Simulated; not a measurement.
# ZrSe2 (P-3m1): spin-orbit coupling beyond the local functionals

Wanted: gaps of ZrSe2 (P-3m1) with and without spin-orbit coupling, with cost.

Calculated with the unnamed code; density functionals with and without spin-orbit coupling, plane waves, PAW.

**What was measured.**

- Gap 1.2 eV: fundamental indirect gap, quoted from earlier experiment; bulk crystal (quoted in “Stress-Tuned Optical Transitions in Layered 1T-MX2 (M= Hf, Zr, Sn; X= S, Se) Crystals”, 2022, arxiv:2210.12074).

### 1. The starting structure

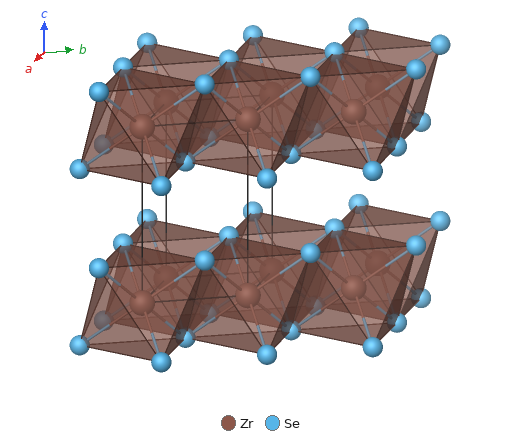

Start, viewed slightly off an axis; zirconium brown, selenium blue. 1×2×1 cells are drawn. Some periodic images of atoms are drawn too.

Geometry: measured lattice cell, ions relaxed with PBE; the structure entry is the Materials Project's. The runs that relaxed it are not among those shown.

### 2. HSE06, 6×6×2 mesh

This step: DFT, HSE06, plane waves, PAW; PAW set soft_1.

Input file input.yaml:

```yaml
crystal:
  lattice:
    - [3.766, 0.0, 0.0]
    - [-1.883, 3.261452, 0.0]
    - [0.0, 0.0, 6.15]
  atoms:
    - { symbol: Zr, position: [0.0, 0.0, 0.0] }
    - { symbol: Se, position: [0.6666666667, 0.3333333333, 0.7419461872] }
    - { symbol: Se, position: [0.3333333333, 0.6666666667, 0.2580538128] }
kpoints:
  mp_grid: { grid: [6, 6, 2] }
  band_path:
    path:
      - [0.0, 0.0, 0.0]
      - [0.49999998, 3.0e-08, 0.0]
      - [0.33333332, 0.33333337, 0.0]
      - [0.0, 0.0, 0.5]
      - [0.49999998, 3.0e-08, 0.5]
      - [0.33333332, 0.33333337, 0.5]
    npoints: 1
hamiltonian:
  xc: hse06
  pseudopotentials: { kind: paw, paw: { folder: soft_1 } }
scf:
  occupations: { method: fixed }
  n_extra_bands: 5
output:
  eigenvalues: true
```

Command:

```console
dft run input.yaml --threads 3 --pin off --max-ram 92160MiB --backend cuda --events-out ev --progress --plain --runs-dir out --devices 1 --max-vram 13GiB
```

Numbers of over 12 decimals in the logs are rounded to 6 here.

What it wrote:

```text
scf.n_extra_bands = 5 over 22 filled bands (N_el = 44.0): the run solves 27 bands
GPUs: using 1 of 1 available (devices: 1).
Engine: dft, x86_64-unknown-linux-gnu
Pseudopotentials: kind: paw
Pseudopotential: Zr, paw, valence charge 12, recommended cutoff 420 eV (normal), soft_1/Zr.paw
Pseudopotential: Se, paw, valence charge 16, recommended cutoff 420 eV (normal), soft_1/Se.paw
Functional definition: HSE06
  parameter a = 0.25
  parameter omega = 0.11/bohr
  exchange = pbe_x - a*pbe_x_sr(omega) + a*exact_x_sr(omega)
  correlation = pbe_c
davidson cushion auto → on  (no smearing: the cushion is to keep the highest requested band from converging to the state above it; pin scf.eigensolver.cushion to override)
device memory: the entry about to start is reckoned to put 0.7 GiB on a device that reports 48.6 GiB free (of which the cap on the GPU budget leaves the run 13.0 GiB)
GPU FFT provider: cuFFT
GPU libraries: cuBLAS 13.8.2, cuFFT 12.4.0, cuSOLVER 12.3.4
Crystal: 3 atoms, lattice volume = 75.538 Å³
Basis set: ecut = 420 eV, 1473 PW (Γ)
Bands: 27, of which v1, the nominal top of the filled ones, is band 22 counted from 1 (21 counted from 0)
Symmetry: 12 space group operations
Space group: P-3m1 (ITA 164), of the structure as read, at distance tolerance 4.2e-5 Å
k-points: 14 of 72
Non-local potential: Zr, projectors of the file, l = 0: 3, l = 1: 2, l = 2: 2, l = 3: 1
Non-local potential: Se, projectors of the file, l = 0: 2, l = 1: 2, l = 2: 3, l = 3: 1
PAW form: soft (Blöchl's): semilocal exchange-correlation on the pseudo side does not see the compensation charge
PAW frozen core: Zr, regenerated for the run's functional, and the local potential with it (the file was generated under x = pbe(κ = 0.804, μ = 0.219515), c = pbe(β = 0.066725))
PAW frozen core: Se, regenerated for the run's functional, and the local potential with it (the file was generated under x = pbe(κ = 0.804, μ = 0.219515), c = pbe(β = 0.066725))
PAW one-centre angular grid: Zr, 590 points (default); XC on 64 Gauss nodes
PAW one-centre angular grid: Se, 590 points (default); XC on 64 Gauss nodes
Initial density: superposition of atomic densities (chi_scale 0.1, normalization cell, long waves kept (reshape's long-wave potential 0.07 eV rms))
Initial wavefunctions: pseudopotential atomic-orbital guess
GPU buffer pool allocated for 32805 grid points (all kernels)
GPU transforms: local potential and band sums: pruned to the plane-wave sphere, on 25×25×45
Functional: x = pbe(κ = 0.804, μ = 0.219515), c = pbe(β = 0.066725), warm-up for x = pbe(κ = 0.804, μ = 0.219515) + 0.25 (exact − pbe) at short range (hse, ω = 0.207870 Å⁻¹), c = pbe(β = 0.066725); HSE06 as pw.x's `hse` composes it (authors' and Libxc's form: `xc: wpbeh`)
[...]
Frozen-core exchange: fock
SCF iter   1: F=—  HF=-15131.667832 eV  |F-HF|=—  |Δ(HF+E_count)|=         —  Δρ=5.23e-5  dr2=1.24e-6  ethr=1.75e-6  ⟨swp⟩=2.1  Hψ=841  notcnv=0
preconditioner: auto → none  [insulator: Δε(μ)=0.848 eV  Ē_g=9.236 eV  n_scr=22 (ndim 8)  ℏωp=17.1 eV  f_vac=0.049]
SCF iter   2: F=—  HF=-15131.667835 eV  |F-HF|=—  |Δ(HF+E_count)|=   2.26e-6  Δρ=4.91e-5  dr2=4.06e-6  ethr=2.28e-9  ⟨swp⟩=4.0  Hψ=1501  notcnv=0
SCF iter   3: F=—  HF=-15131.667834 eV  |F-HF|=—  |Δ(HF+E_count)|=   7.95e-7  Δρ=1.24e-5  dr2=5.28e-7  ethr=2.28e-9  ⟨swp⟩=3.1  Hψ=1060  notcnv=0
SCF iter   4: F=—  HF=-15131.667835 eV  |F-HF|=—  |Δ(HF+E_count)|=   1.41e-6  Δρ=1.51e-5  dr2=4.19e-7  ethr=6.82e-10  ⟨swp⟩=4.1  Hψ=1121  notcnv=0
iter 5 solved again at ethr=5.18e-12 eV; its pass at ethr=6.82e-10 eV (dr2=2.28e-9 eV) is discarded
SCF iter   5: F=-15131.667835 eV  HF=-15131.667835 eV  |F-HF|=2.43e-9  |Δ(HF+E_count)|=   8.89e-8  Δρ=1.70e-6  dr2=1.31e-8  ethr=5.18e-12  ⟨swp⟩=3.9  Hψ=1968  notcnv=0
SCF 3 converged in 5 iterations: F = -15131.667835 eV  dr2 = 1.31e-8
[...]
hybrid outer 2: dexx = +1.706e-6 eV, tail = 6.94e-8 eV, Δε = 4.04e-3 eV (about 1.61e-4 eV left of the loop's levels)
device memory: the entry about to start is reckoned to put 0.4 GiB on a device that reports 48.1 GiB free (of which the cap on the GPU budget leaves the run 13.0 GiB)
NSCF: frozen V_eff on 6 k-points
hybrid SCF converged: 2 outer / 11 inner (+10 warm-up), last move |dexx| = 1.71e-6 eV, tail = 6.94e-8 eV
Stability not checked: this state was not tested for a lower state beside it, because the functional holds exact exchange (a hybrid, or Hartree-Fock), whose exchange loop this test does not read (fock_operator; see scf.lower_state_search)
Free energy (F): -15131.667835 eV
Frozen-core exchange: fock
Harris-Foulkes:  -15131.667835 eV  (|F-HF|=2.43e-9)
Internal energy: -15131.667835 eV  (E = F + TS)
E sigma→0 (E₀):  -15131.667835 eV
Fermi energy:    8.411422 eV
--- Per-component energies (eV) ---
  E_band       = -1016.287157
  E_kinetic    = 535.326513
  E_local      = -6175.638656  (includes V_loc(G=0)·N_el)
  E_nonlocal   = -640.130217
  E_hartree    = 3107.546209
  E_xc         = -262.919594
  E_vxc        = -292.044828  (∫ρ·V_xc dr)
  E_exx        = -168.053114  (= α·E_x^exact, valence–valence)
  E_paw        = -7119.320403  (= ΣΔE_a)
  E_vpaw       = -322.785696  (= ΣTr[D̂ρ^β])
  E_aug_tail   = -0.000798  (compensation charges beyond the density's cutoff)
  E_ewald      = -4405.941730
  E_core_change = -2.536046  (= ΣΔE_core)
  E_smearing   = -0.000000  (= −TS)
  E_closure    = 0.000000  (closes the sum)
  Σ components = -15131.667835   (vs F -15131.667835, Δ=0.00e0)
--- Band table (eV; the first three rows and the last of 14) ---
  k-point 0: bands = [... 18 lower, 5.4462, 8.3786, 8.3786, 8.4114, 10.1889, 10.1889, 10.6285, 13.3781, ... 1 higher]
  k-point 1: bands = [... 18 lower, 5.5125, 5.9494, 8.1568, 8.1568, 10.1546, 10.1546, 11.0991, 13.8821, ... 1 higher]
  k-point 2: bands = [... 18 lower, 5.5745, 6.5403, 7.6288, 8.1476, 10.0991, 10.9578, 11.0862, 13.0784, ... 1 higher]
  k-point 13: bands = [... 18 lower, 4.6416, 5.5723, 6.0903, 6.0903, 11.0947, 11.3742, 11.3742, 14.1842, ... 1 higher]
```

The job ended after 16 s (1 × NVIDIA H100 80GB HBM3 (shared by 6 runs) with 3 threads of AMD EPYC 7R13 (Zen 3), shared host; peak memory 1.3 GiB).

In the SCF lines HF is the Harris–Foulkes energy and dr2 the Hartree energy of the density residual, in eV; the loop may stop once dr2 is under the threshold and the program's other checks hold. Hψ counts applications of the Hamiltonian.

This step gave:

```
gap                     : 0.8483 eV
valence top at          : Γ
conduction bottom at    : L
least direct gap        : 1.777 eV
exact-exchange fraction : 0.25
```

The gap is indirect, with the least direct gap 0.93 eV higher.

### 3. HSE06+SOC, 6×6×2 mesh

The many-body steps leave out spin-orbit coupling, so its effect is taken from a two-component run, with twice the bands.

This step: DFT, HSE06 with spin-orbit coupling, plane waves, PAW; PAW set soft_1.

input.yaml: that of step 2 with these lines changed.

```diff
@@ -22,6 +22,9 @@
   xc: hse06
-  pseudopotentials: { kind: paw, paw: { folder: soft_1 } }
+  pseudopotentials: { kind: paw_fr, paw: { folder: soft_1 } }
 scf:
-  occupations: { method: fixed }
-  n_extra_bands: 5
+  occupations: { method: fermi_dirac, width: 0.02 }
+  n_extra_bands: 10
+magnetization:
+  noncollinear: true
+  spin_orbit: true
 output:
```

What it wrote:

```text
[...]
GPUs: using 1 of 1 available (devices: 1).
[...]
non-collinear run that drives no moment, with spin-orbit: no starting moment large enough to seed its density (crystal.atoms[].spin), no starting occupations that ask for one, no magnetisation constraint and no magnetic field, so the semilocal B_xc is pinned to zero
[...]
GPU FFT provider: cuFFT
GPU libraries: cuBLAS 13.8.2, cuFFT 12.4.0, cuSOLVER 12.3.4
Crystal: 3 atoms, lattice volume = 75.538 Å³
Basis set: ecut = 420 eV, 1473 PW (Γ)
Bands: 54, of which v1, the nominal top of the filled ones, is band 44 counted from 1 (43 counted from 0)
Symmetry: 12 space group operations + 12 with time reversal
[...]
k-points: 14 of 72
Projection manifold: j_resolved (fully-relativistic pseudo-atomic orbitals)
[...]
GPU buffer pool allocated for 32805 grid points (all kernels)
[...]
SCF iter   1: F=—  HF=-15130.361259 eV  |F-HF|=—  |Δ(HF+E_count)|=         —  Δρ=8.50e-2  dr2=2.19e1  dr2_m=0.00e0 (ungated)  ethr=1.00e-1  |M|=0.00e0 ∫|m|=0.00e0 μB  |m|>n=0.0e0 m-floor=0.0e0 τ_xc=0.0e0  β_m=0.30  ⟨swp⟩=3.1  Hψ=2507  notcnv=0
[...]
SCF iter  14: F=-15127.238081 eV  HF=-15127.238081 eV  |F-HF|=2.20e-10  |Δ(HF+E_count)|=  3.69e-10  Δρ=4.25e-7  dr2=2.58e-10  dr2_m=0.00e0 (ungated)  ethr=8.07e-12  |M|=0.00e0 ∫|m|=0.00e0 μB  |m|>n=0.0e0 m-floor=0.0e0 τ_xc=0.0e0  ⟨swp⟩=4.0  Hψ=1589  notcnv=0
SCF 1 converged in 14 iterations: F = -15127.238081 eV  dr2 = 2.58e-10
[...]
GPU FFT provider: cuFFT
GPU libraries: cuBLAS 13.8.2, cuFFT 12.4.0, cuSOLVER 12.3.4
Projection manifold: j_resolved (fully-relativistic pseudo-atomic orbitals)
[...]
GPU buffer pool allocated for 32805 grid points (all kernels)
[...]
Frozen-core exchange: fock
[...]
SCF 2 stopped early in 7 iterations: F = -15129.112135 eV  dr2 = 1.51e-6
hybrid outer 1: dexx = +1.693e-2 eV, tail = 1.32e-4 eV
GPU FFT provider: cuFFT
GPU libraries: cuBLAS 13.8.2, cuFFT 12.4.0, cuSOLVER 12.3.4
Projection manifold: j_resolved (fully-relativistic pseudo-atomic orbitals)
GPU buffer pool allocated for 32805 grid points (all kernels)
[...]
Frozen-core exchange: fock
[...]
SCF 3 converged in 4 iterations: F = -15129.112410 eV  dr2 = 2.64e-8
[...]
NSCF: frozen V_eff on 6 k-points
[...]
Magnetization: |M| = 0.0000 μB,  M = (+0.0000, +0.0000, +0.0000) μB
Absolute magnetization: 0.0000 μB (∫|m|)
  site 0: m = (+0.0000, +0.0000, +0.0000) μB, |m| = 0.0000 μB  (R = 1.11 Å)
  site 1: m = (+0.0000, +0.0000, +0.0000) μB, |m| = 0.0000 μB  (R = 1.11 Å)
  site 2: m = (+0.0000, +0.0000, +0.0000) μB, |m| = 0.0000 μB  (R = 1.11 Å)
Free energy (F): -15129.112410 eV
Frozen-core exchange: fock
[...]
Internal energy: -15129.112410 eV  (E = F + TS)
E sigma→0 (E₀):  -15129.112410 eV
Fermi energy:    8.911152 eV
[...]
--- Band table (eV; the first three rows and the last of 14) ---
  k-point 0: bands = [... 40 lower, 8.5566, 8.5566, 8.5754, 8.5754, 10.1728, 10.1728, 10.2041, 10.2041, ... 6 higher]
  k-point 1: bands = [... 40 lower, 7.9986, 7.9986, 8.3302, 8.3302, 10.1436, 10.1436, 10.1687, 10.1687, ... 6 higher]
  k-point 2: bands = [... 40 lower, 7.6074, 7.6074, 8.1858, 8.1858, 10.1016, 10.1016, 10.9522, 10.9522, ... 6 higher]
  k-point 13: bands = [... 40 lower, 6.0783, 6.0783, 6.1218, 6.1218, 11.0954, 11.0954, 11.3337, 11.3337, ... 6 higher]
```

Elapsed: 53 s, on 1 × NVIDIA H100 80GB HBM3 (shared by 6 runs) with 3 threads; peak memory 1.9 GiB.

This step gave:

| Property | Result |
| --- | --- |
| gap | 0.6869 eV |
| valence top at | Γ |
| conduction bottom at | L |
| least direct gap | 1.597 eV |
| exact-exchange fraction | 0.25 |

The gap stands −0.16 eV against HSE06.

### 4. Together

Times are wall times on 1 × NVIDIA H100 80GB HBM3 (shared by 6 runs) with 3 threads of AMD EPYC 7R13 (Zen 3), shared host, good to a factor of about two.

```tsv
level	gap (eV)	with coupling (eV)	change (eV)	time	with coupling
HSE06	0.85	0.69	−0.16	16 s	53 s
```

### 5. Summary of results

| Property | Result |
| --- | --- |
| HSE06 | 0.85 eV |
| HSE06+SOC | 0.69 eV |

Spin-orbit coupling changes the gap by −0.16 eV and the least direct gap by −0.18 eV. Against experiment, by HSE06+SOC: the gap of 0.69 eV lies −0.51 eV from the measured 1.2 eV (indirect, quoted 2022). The lattice is static and excitons are left out.

[Paths, hosts, dates, memory and timing lines, banners, echoed tables and standing remarks are left out of the program output.]

[Logs are printed without paths, hosts, clocks, repeated set-up lines and the standing remarks that a program may print on its own settings, such as how far it seeks lower states.]

[Runs of the session that timed out or met a known fault of the program may be left out.]

[Cells called generated may have been cut or substituted from an entry of the Crystallography Open Database or the Materials Project.]

[Hosts, paths, dates, database ids (printed as entryN), source tags and the programs' standing remarks are cut or masked in the printed files.]
